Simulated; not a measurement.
**Geometry relaxation of PH3**

System: PH3.
Method: RKS PBE0-D4/def2-TZVP.

Figures and captions count atoms from 1; the log counts them from 0 in places.

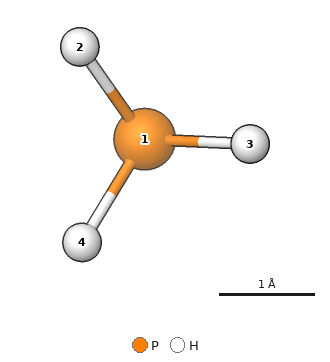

Fig. 1: The structure as given in the input (ball-and-stick view, seen on its broad side; atoms are numbered from 1 in the order of the input).

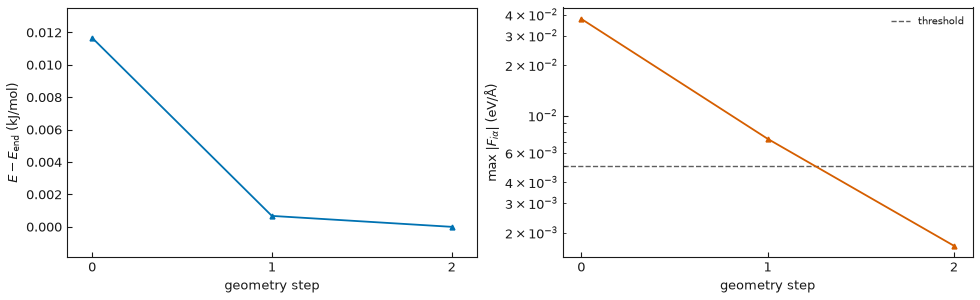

Fig. 2: Progress of the relaxation, step by step (the first geometry is step 0 here and step 1 in the log). The energy falls by 0.01 kJ/mol in 2 geometry steps. The largest force component goes from 0.038 to 0.0017 eV/Å. The atoms keep their places after the best rigid fit (all moves are under 0.005 Å).

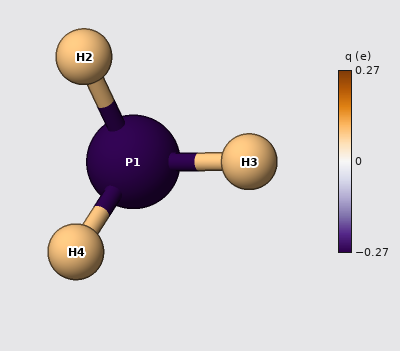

Fig. 3: Mulliken charges, as the colour of each atom (ball-and-stick view, seen on its broad side; atoms are numbered from 1 in the order of the input; Mulliken charges depend strongly on the basis). By element: P −0.26 and H +0.09 e.

The input and output of the run follow.

The input:
```yaml
crystal:
  periodic: [false, false, false]
  atoms:
    - {symbol: P, position_ang: [-0.356907, 0.180523, 1.919249]}
    - {symbol: H, position_ang: [0.153765, -1.090468, 2.290411]}
    - {symbol: H, position_ang: [-0.832044, 0.464882, 3.226468]}
    - {symbol: H, position_ang: [0.884187, 0.833301, 2.137562]}
basis:
  gaussian: {orbitals: def2-TZVP}
hamiltonian: {xc: pbe0, dispersion: d4}
relax: {f_tol: 0.005, max_steps: 200}
```

Command:
```bash
dft run in.yaml --threads 4 --pin off --events-out ev --progress --plain --max-ram 9574MiB
```

The program's output:
```
Functional definition: PBE0
  name "PBE0"
  cite "Adamo & Barone, J. Chem. Phys. 110, 6158 (1999) doi:10.1063/1.478522"
  cite "Perdew, Burke & Ernzerhof, Phys. Rev. Lett. 77, 3865 (1996) doi:10.1103/PhysRevLett.77.3865"
  parent pbe
  parameter a = 0.25
  parameter kappa = 0.804
  parameter beta = 0.06672455060314922
  exchange = (1 - a)*pbe_x(kappa = kappa, mu = beta*pi^2/3) + a*exact_x
  correlation = pbe_c(beta = beta)
414 factors; their error is unknown
mean field evaluation 1: about -9333.5452 eV, gradient 1.1e1 eV
mean field evaluation 2: about -9333.7809 eV, gradient 8.0e0 eV
mean field evaluation 4: about -9333.9334 eV, gradient 2.2e-1 eV
mean field evaluation 8: about -9333.9417 eV, gradient 9.1e-4 eV
mean field -9333.94168037 eV, -343.0160299808 hartree, gradient 5.1e-5 eV, S^2 0.000000; 0 other end points of the search recorded, 0 dependent functions left out
the calculation of the forces begins
reference -9333.94170276 eV, -343.0160308036 hartree; 9, 9 occupied and 46, 46 virtual orbitals, 414 factors
relax step   1: F+E_penalty+E_count = -9333.96553786 eV  Δ(F+E_penalty+E_count) = +0.000e0 eV  max|allowed force component| = 3.781e-2 eV/Å  Δτ_max = 0.0000 Å  (20 SCF iters, accepted)
these checks for a lower state are left out or cut short: starts, cluster_reference, orbital_swaps, neighbouring_geometries, increment
414 factors; their error is unknown
mean field evaluation 16: about -9333.9418 eV, gradient 1.9e-4 eV
mean field -9333.94178906 eV, -343.0160339751 hartree, gradient 7.7e-6 eV, S^2 0.000000; 0 other end points of the search recorded, 0 dependent functions left out
the calculation of the forces begins
reference -9333.94181146 eV, -343.0160347980 hartree; 9, 9 occupied and 46, 46 virtual orbitals, 414 factors
relax step   2: F+E_penalty+E_count = -9333.96565186 eV  Δ(F+E_penalty+E_count) = -1.140e-4 eV  max|allowed force component| = 7.278e-3 eV/Å  Δτ_max = 0.0040 Å  (19 SCF iters, accepted)
these checks for a lower state are left out or cut short: starts, cluster_reference, orbital_swaps, neighbouring_geometries, increment
414 factors; their error is unknown
mean field -9333.94179689 eV, -343.0160342627 hartree, gradient 3.2e-5 eV, S^2 0.000000; 0 other end points of the search recorded, 0 dependent functions left out
the calculation of the forces begins
reference -9333.94181928 eV, -343.0160350856 hartree; 9, 9 occupied and 46, 46 virtual orbitals, 414 factors
relax step   3: F+E_penalty+E_count = -9333.96565926 eV  Δ(F+E_penalty+E_count) = -7.394e-6 eV  max|allowed force component| = 1.673e-3 eV/Å  Δτ_max = 0.0009 Å  (16 SCF iters, accepted)
414 factors; their error is unknown
mean field evaluation 32: about -9333.9418 eV, gradient 9.0e-4 eV
mean field -9333.94179689 eV, -343.0160342627 hartree, gradient 3.2e-5 eV, S^2 0.000000; 1 other end points of the search recorded, 0 dependent functions left out
the calculation of the forces begins
reference -9333.94181928 eV, -343.0160350856 hartree; 9, 9 occupied and 46, 46 virtual orbitals, 414 factors
Total energy: -9333.96568165 eV, -343.0169120114 hartree
Atom 0 at    -0.358365     0.180895     1.916559 Å, force    -0.001673     0.000612    -0.001214 eV/Å
Atom 1 at     0.153481    -1.088964     2.292045 Å, force     0.000527    -0.001583     0.000420 eV/Å
Atom 2 at    -0.829198     0.463711     3.225755 Å, force    -0.000246     0.000133     0.000592 eV/Å
Atom 3 at     0.883082     0.832596     2.139331 Å, force     0.001391     0.000839     0.000202 eV/Å
Dipole moment:     0.080185    -0.020969     0.119248 e Å
```

Trajectory as extended XYZ (Å, eV, eV/Å), 3 frames, from step=1 to step=3:
```
4
Properties=species:S:1:pos:R:3:forces:R:3 step=1 energy=-9333.96554
P    -0.3569    0.1805    1.9192   -0.0292   0.0090  -0.0378
H     0.1538   -1.0905    2.2904    0.0056  -0.0032   0.0167
H    -0.8320    0.4649    3.2265    0.0171  -0.0063   0.0052
H     0.8842    0.8333    2.1376    0.0065   0.0004   0.0159
4
Properties=species:S:1:pos:R:3:forces:R:3 step=2 energy=-9333.96565
P    -0.3584    0.1809    1.9161   -0.0051   0.0022   0.0006
H     0.1532   -1.0886    2.2924    0.0034  -0.0073  -0.0011
H    -0.8284    0.4634    3.2255   -0.0052   0.0023   0.0024
H     0.8826    0.8325    2.1397    0.0069   0.0028  -0.0019
4
Properties=species:S:1:pos:R:3:forces:R:3 step=3 energy=-9333.96566
P    -0.3584    0.1809    1.9166   -0.0017   0.0006  -0.0012
H     0.1535   -1.0890    2.2920    0.0005  -0.0016   0.0004
H    -0.8292    0.4637    3.2258   -0.0002   0.0001   0.0006
H     0.8831    0.8326    2.1393    0.0014   0.0008   0.0002
```

Key numbers:

| quantity | value |
| --- | --- |
| outcome | converged |
| total energy | −9333.9657 eV |
| mean-field energy | −9333.9418 eV |
| dispersion energy | −0.0239 eV |
| SCF solution under orbital rotations | stable |
| largest force (length of the vector) at the end | 0.002 eV/Å |
| dipole moment | 0.70 D |
| hardware | 4 threads of Arm Neoverse V1, 23 GiB of memory available, shared host |
| wall time | 0.75 s (CPU time 2.3 s) |
| peak memory | 0.45 GiB |
